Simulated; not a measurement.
# Optical response of RbBr

RbBr in the cubic space group Fm3̄m, a = 6.854 Å. The run used PBEsol and spin–orbit coupling, for independent particles, on a mesh of 8 × 8 × 8 k-points with the bands interpolated in between, with Gaussian lines of 0.17 eV full width.

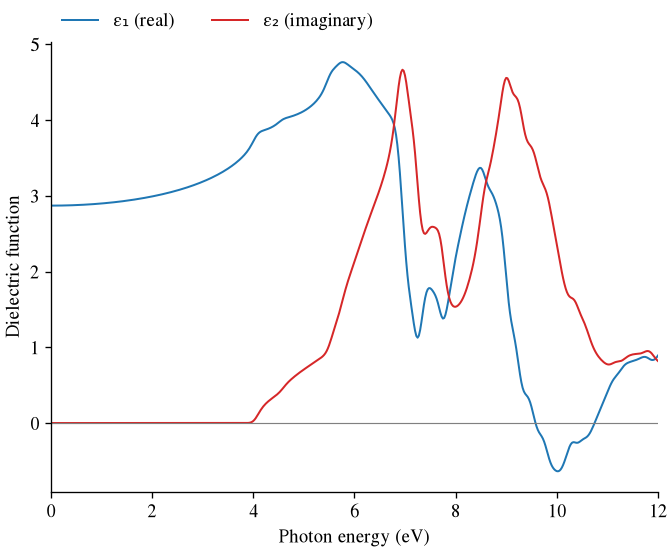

## Exercises

1. What refractive index does the plot give for light well below the gap?
2. At which photon energy is ε₂ largest?

## Answers

1. √2.87 = 1.69.
2. At 7.0 eV, though the peak at 9.0 eV comes close.

No excitons are included, and in a crystal with so wide a gap they dominate the measured onset. Local fields are left out too. The gap of PBEsol is as a rule too small: direct transitions that show just above it here may need more energy in the real crystal.

Unless a measurement is named, the values are calculated.

The run (SCF, optical response and bands, PBEsol, spin-orbit, RbBr, 2 atoms, k-mesh 6×6×6, cutoff 420 eV, dense mesh 8×8×8) took 44 s on 4 threads of Arm Neoverse V2, shared host.
